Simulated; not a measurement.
**Ba: single points about a listed cell**

A set of self-consistent runs on Ba under further strains and shifts, swapped elements, other functionals, to map its energy surface near the listed cell.

Computed with an electronic-structure code (DFT PBEsol, scalar-relativistic, plane waves, PAW, unless a step's input says otherwise).

## Step 1: The structure to begin with

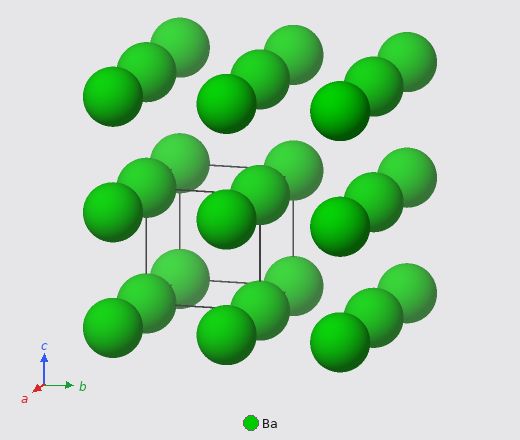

The starting structure, seen slightly off an axis (barium green). 2×2×2 cells are drawn. Atoms on the faces are drawn again on the opposite ones.

As a file:

```
Ba
1.0
     3.91772    0.00000    0.00000
     0.00000    3.91772    0.00000
     0.00000    0.00000    3.91772
Ba
1
Direct
  0.00000 0.00000 0.00000
```

The structure comes from the Materials Project (structure only).

## Step 2: One element swapped, cell strained: Ba → Sr, first probe

The change: Sr takes all sites of Ba, and lengths are scaled by 0.944 as a first guess of the size; strain xx, yy, zz, yz, xz, xy = -2.7, -2.7, -2.7, +0.0, +0.0, +0.0 %.

input.yaml

```yaml
crystal:
  lattice:
    - [3.5985139418, 0.0, 0.0]
    - [0.0, 3.5985139418, 0.0]
    - [0.0, 0.0, 3.5985139418]
  atoms:
    - { symbol: Sr, position: [0.0, 0.0, 0.0] }
basis:
  ecutwfc: 420
kpoints:
  mp_grid: { grid: [6, 6, 6] }
hamiltonian:
  xc: pbesol
scf:
  occupations: { method: gaussian, width: 0.1 }
output:
  forces: true
  stress: true
  eigenvalues: true
```

Run with:

```bash
dft run input.yaml --threads 1 --pin off --max-ram 1331MiB --backend cpu --events-out ev --progress --plain --runs-dir out
```

The log of the run, cut to the lines that bear on the results:

```text
[...]
SCF converged after 6 iterations
Free energy (F): -3491.788740 eV
[...]
E sigma→0 (E₀):  -3491.783691 eV
Entropy (-TS):   -0.010097 eV (-10.097 meV/atom)
Fermi energy:    5.934403 eV
[...]
--- Forces (eV/Å), atoms counted from 1 ---
  atom   1  Sr    -0.00000000    -0.00000000    -0.00000000
[...]
--- Stress (GPa, compression-positive) ---
        1.702095       0.000000       0.000000
        0.000000       1.702095       0.000000
        0.000000       0.000000       1.702095
  P = ⅓ Tr σ = 1.7021 GPa (17.021 kbar)
--- Band table (eV; the first three rows and the last of 20) ---
  k-point 0: bands = ["-30.4107", "-12.1849", "-12.1849", "-12.1849", "2.3885", "6.6466", "6.6466", "11.8511", "11.8511"]
[...]
```

It took 0.99 s on 1 thread of an x86-64 CPU, shared host; peak memory 0.31 GiB.

## Step 3: One element swapped, cell strained: Ba → Sr

Changes to input.yaml since step 2:

```diff
@@ -10,3 +10,3 @@
 kpoints:
-  mp_grid: { grid: [6, 6, 6] }
+  mp_grid: { grid: [12, 12, 12] }
 hamiltonian:
```

Run with:

```bash
dft run input.yaml --threads 1 --pin off --max-ram 1331MiB --backend cpu --events-out ev --progress --plain --runs-dir out
```

The log of the run, cut to the lines that bear on the results:

```text
Warning: RAYON_NUM_THREADS=1 ignored (pool sized by the plan → 1); use --threads N
[...]
Pseudopotentials: kind: paw
Pseudopotential: Sr, paw, valence charge 10, recommended cutoff 420 eV (normal), Sr.paw
Functional definition: PBEsol
[...]
Crystal: 1 atoms, lattice volume = 46.598 Å³
Basis set: ecut = 420 eV, 925 PW (Γ), exchange–correlation on 50×50×50 points (8 copies of the dense FFT grid, shifted against one another)
Bands: 9, of which v1, the nominal top of the filled ones, is band 5 counted from 1 (4 counted from 0)
Symmetry: 48 space group operations
Space group: Pm-3m (ITA 221), of the structure as read, at distance tolerance 3.6e-5 Å
k-points: 84 of 1728
[...]
SCF iter   1: F=—  HF=-3491.807477 eV  |F-HF|=—  |Δ(HF+E_count)|=         —  Δρ=1.25e-3  dr2=6.71e-4  ethr=1.77e-3  ⟨swp⟩=6.4  Hψ=6589  notcnv=0
[...]
SCF iter   6: F=-3491.808109 eV  HF=-3491.808109 eV  |F-HF|=1.02e-10  |Δ(HF+E_count)|=   2.83e-8  Δρ=8.48e-7  dr2=1.04e-10  ethr=8.22e-10  ⟨swp⟩=4.1  Hψ=4305  notcnv=0
[...]
SCF converged after 6 iterations
Free energy (F): -3491.808109 eV
[...]
E sigma→0 (E₀):  -3491.805771 eV
Entropy (-TS):   -0.004676 eV (-4.676 meV/atom)
Fermi energy:    5.997441 eV
[...]
--- Forces (eV/Å), atoms counted from 1 ---
  atom   1  Sr    -0.00000000     0.00000000    -0.00000000
[...]
--- Stress (GPa, compression-positive) ---
        1.277977      -0.000000       0.000000
        0.000000       1.277977       0.000000
        0.000000       0.000000       1.277977
  P = ⅓ Tr σ = 1.2780 GPa (12.780 kbar)
--- Band table (eV; the first three rows and the last of 84) ---
  k-point 0: bands = ["-30.4138", "-12.1880", "-12.1880", "-12.1880", "2.3912", "6.6496", "6.6496", "11.8480", "11.8480"]
[...]
```

It took 2.8 s on 1 thread of an x86-64 CPU, shared host; peak memory 0.32 GiB.

## Step 4: Variant: xc_grid 1, dr2_threshold 1.0e-09

Changes to input.yaml since step 3:

```diff
@@ -9,2 +9,3 @@
   ecutwfc: 420
+  xc_grid: 1
 kpoints:
@@ -15,5 +16,6 @@
   occupations: { method: gaussian, width: 0.1 }
+  convergence: { dr2_threshold: 1.0e-09 }
 output:
   forces: true
+  eigenvalues: true
   stress: true
-  eigenvalues: true
```

Run with:

```bash
dft run input.yaml --threads 1 --pin off --max-ram 1331MiB --backend cpu --events-out ev --progress --plain --runs-dir out
```

The log of the run, cut to the lines that bear on the results:

```text
Warning: output.stress: scf.convergence.dr2_threshold = 1e-9 eV is looser than the 1e-10 eV advised for a printed stress (1e-10 eV for each atom of the cell: 1). What an SCF threshold leaves in a stress goes as its square root, and in the free energy as the threshold itself, and one [...]
Warning: RAYON_NUM_THREADS=1 ignored (pool sized by the plan → 1); use --threads N
[...]
[... 3 set-up lines as earlier in the session ...]
[...]
Crystal: 1 atoms, lattice volume = 46.598 Å³
Basis set: ecut = 420 eV, 925 PW (Γ)
Bands: 9, of which v1, the nominal top of the filled ones, is band 5 counted from 1 (4 counted from 0)
[... 2 set-up lines as earlier in the session ...]
k-points: 84 of 1728
[...]
SCF iter   1: F=—  HF=-3491.807468 eV  |F-HF|=—  |Δ(HF+E_count)|=         —  Δρ=1.25e-3  dr2=6.71e-4  ethr=1.77e-3  ⟨swp⟩=6.4  Hψ=6589  notcnv=0
[...]
SCF iter   6: F=-3491.808112 eV  HF=-3491.808112 eV  |F-HF|=9.96e-11  |Δ(HF+E_count)|=   2.82e-8  Δρ=8.49e-7  dr2=1.03e-10  ethr=1.00e-11  ⟨swp⟩=5.5  Hψ=4809  notcnv=0
[...]
SCF converged after 6 iterations
Free energy (F): -3491.808112 eV
[...]
E sigma→0 (E₀):  -3491.805774 eV
Entropy (-TS):   -0.004676 eV (-4.676 meV/atom)
Fermi energy:    5.997447 eV
[...]
--- Forces (eV/Å), atoms counted from 1 ---
  atom   1  Sr     0.00000000    -0.00000000     0.00000000
[...]
--- Stress (GPa, compression-positive) ---
        1.277990      -0.000000       0.000000
        0.000000       1.277990       0.000000
        0.000000       0.000000       1.277990
  P = ⅓ Tr σ = 1.2780 GPa (12.780 kbar)
--- Band table (eV; the first three rows and the last of 84) ---
  k-point 0: bands = ["-30.4138", "-12.1880", "-12.1880", "-12.1880", "2.3912", "6.6496", "6.6496", "11.8480", "11.8480"]
[...]
```

Wall time 2.9 s (1 thread of an x86-64 CPU, shared host); peak memory 0.34 GiB.

| run | ending | energy change | pressure (GPa) | gap (eV) | force (eV/Å) | cycles | time |
| --- | --- | --- | --- | --- | --- | --- | --- |
| step 3 | converged | 0 | 1.3 | 0.00 | 0.00 | 6 | 2.8 s |
| variant | converged | 0.0 meV/atom | 1.3 | 0.00 | 0.00 | 6 | 2.9 s |

Changing the numerical grids and convergence setting leaves the energy as it was (0.0 meV/atom).

## Step 5: Substitution of an element, cell strained: Ba → Sr, first probe

What differs from the listed cell: Sr takes all sites of Ba, and lengths are scaled by 0.944 as a first guess of the size; strain xx, yy, zz, yz, xz, xy = +2.7, +2.7, +2.7, +0.0, +0.0, +0.0 %.

input.yaml

```yaml
crystal:
  lattice:
    - [3.8007412369, 0.0, 0.0]
    - [0.0, 3.8007412369, 0.0]
    - [0.0, 0.0, 3.8007412369]
  atoms:
    - { symbol: Sr, position: [0.0, 0.0, 0.0] }
basis:
  ecutwfc: 420
kpoints:
  mp_grid: { grid: [6, 6, 6] }
hamiltonian:
  xc: pbesol
scf:
  occupations: { method: gaussian, width: 0.1 }
output:
  forces: true
  stress: true
  eigenvalues: true
```

Run with:

```bash
dft run input.yaml --threads 1 --pin off --max-ram 1331MiB --backend cpu --events-out ev --progress --plain --runs-dir out
```

The log of the run, cut to the lines that bear on the results:

```text
[...]
SCF converged after 6 iterations
Free energy (F): -3491.825487 eV
[...]
E sigma→0 (E₀):  -3491.821669 eV
Entropy (-TS):   -0.007637 eV (-7.637 meV/atom)
Fermi energy:    4.709419 eV
[...]
--- Forces (eV/Å), atoms counted from 1 ---
  atom   1  Sr    -0.00000000    -0.00000000     0.00000000
[...]
--- Stress (GPa, compression-positive) ---
       -0.164168       0.000000       0.000000
        0.000000      -0.164168       0.000000
        0.000000       0.000000      -0.164168
  P = ⅓ Tr σ = -0.1642 GPa (-1.642 kbar)
--- Band table (eV; the first three rows and the last of 20) ---
  k-point 0: bands = ["-31.8404", "-13.6915", "-13.6915", "-13.6915", "1.3780", "5.5291", "5.5291", "9.9398", "9.9398"]
[...]
```

Wall time 1.4 s (1 thread of an x86-64 CPU, shared host); peak memory 0.32 GiB.

## Step 6: One element swapped, cell strained: Ba → Sr

Changes to input.yaml since step 5:

```diff
@@ -10,3 +10,3 @@
 kpoints:
-  mp_grid: { grid: [6, 6, 6] }
+  mp_grid: { grid: [12, 12, 12] }
 hamiltonian:
@@ -19 +19,6 @@
   eigenvalues: true
+  populations: true
+  write_density: true
+  write_potential: true
+  elf: true
+  volumetric_format: npy
```

Run with:

```bash
dft run input.yaml --threads 1 --pin off --max-ram 1331MiB --backend cpu --events-out ev --progress --plain --runs-dir out
```

The log of the run, cut to the lines that bear on the results:

```text
Warning: RAYON_NUM_THREADS=1 ignored (pool sized by the plan → 1); use --threads N
[...]
[... 3 set-up lines as earlier in the session ...]
[...]
Crystal: 1 atoms, lattice volume = 54.904 Å³
Basis set: ecut = 420 eV, 1045 PW (Γ), exchange–correlation on 54×54×54 points (8 copies of the dense FFT grid, shifted against one another)
Bands: 9, of which v1, the nominal top of the filled ones, is band 5 counted from 1 (4 counted from 0)
[... 1 set-up line as earlier in the session ...]
Space group: Pm-3m (ITA 221), of the structure as read, at distance tolerance 3.8e-5 Å
k-points: 84 of 1728
[...]
SCF iter   1: F=—  HF=-3491.829593 eV  |F-HF|=—  |Δ(HF+E_count)|=         —  Δρ=1.67e-3  dr2=2.37e-3  ethr=1.77e-3  ⟨swp⟩=6.8  Hψ=6620  notcnv=0
[...]
SCF iter   6: F=-3491.830119 eV  HF=-3491.830119 eV  |F-HF|=1.14e-10  |Δ(HF+E_count)|=   2.99e-9  Δρ=1.06e-6  dr2=2.70e-10  ethr=1.34e-10  ⟨swp⟩=7.6  Hψ=5622  notcnv=0
[...]
SCF converged after 6 iterations
Free energy (F): -3491.830119 eV
[...]
E sigma→0 (E₀):  -3491.828451 eV
Entropy (-TS):   -0.003335 eV (-3.335 meV/atom)
Fermi energy:    4.835501 eV
[...]
--- Forces (eV/Å), atoms counted from 1 ---
  atom   1  Sr    -0.00000000    -0.00000000     0.00000000
[...]
--- Stress (GPa, compression-positive) ---
       -0.316633       0.000000      -0.000000
       -0.000000      -0.316633       0.000000
        0.000000       0.000000      -0.316633
  P = ⅓ Tr σ = -0.3166 GPa (-3.166 kbar)
--- Band table (eV; the first three rows and the last of 84) ---
  k-point 0: bands = ["-31.8353", "-13.6868", "-13.6868", "-13.6868", "1.3794", "5.5332", "5.5332", "9.9423", "9.9423"]
[...]
--- Löwdin populations: 1 site ---
  site symbol       q [e]
     0     Sr      9.2926
  spilling = 0.070742 (of n_electrons = 10.000000)
```

Wall time 5.5 s (1 thread of an x86-64 CPU, shared host); peak memory 0.38 GiB.

Site by site:

| atom | Löwdin electrons |
| --- | --- |
| Sr1 | 9.29 |

The Löwdin counts miss 0.71 of the 10 electrons, which the atomic orbitals do not span, so they are no charges.

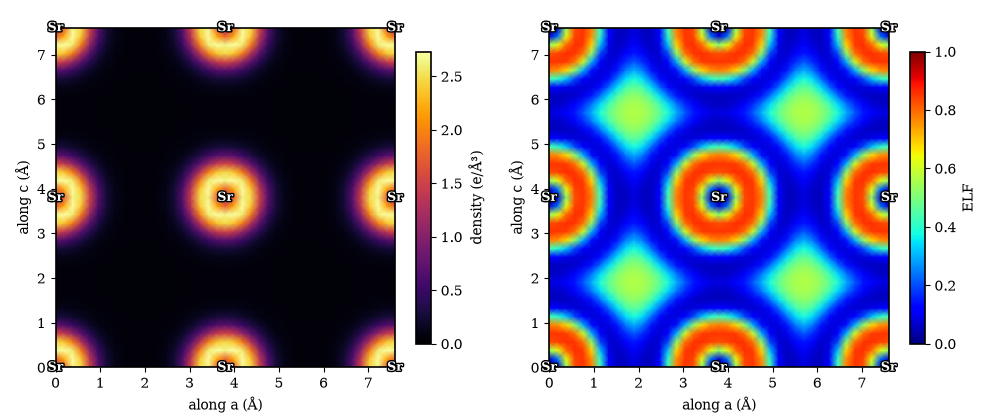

Density (left) and ELF (right) in a lattice plane of the grid's cell (edges 3.80 and 3.80 Å, at 0.000 of the third edge), which holds Sr. Only atoms in the plane are labelled. Both are smooth fields of the valence electrons: close to the nuclei they are not physical.

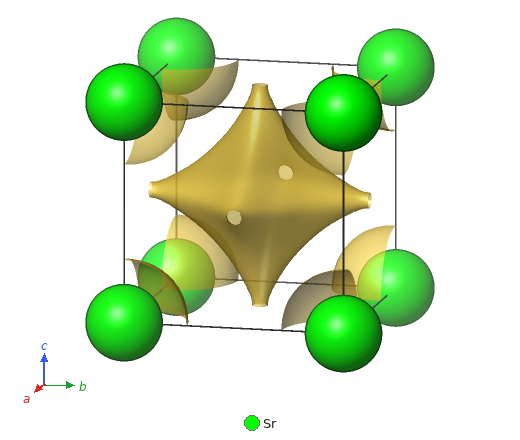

Surface of ELF = 0.56, drawn in one cell.

Outside the cores ELF peaks at 0.62 between the atoms, 3.1 Å from Sr.

(Part 1 of 2 ends here.)
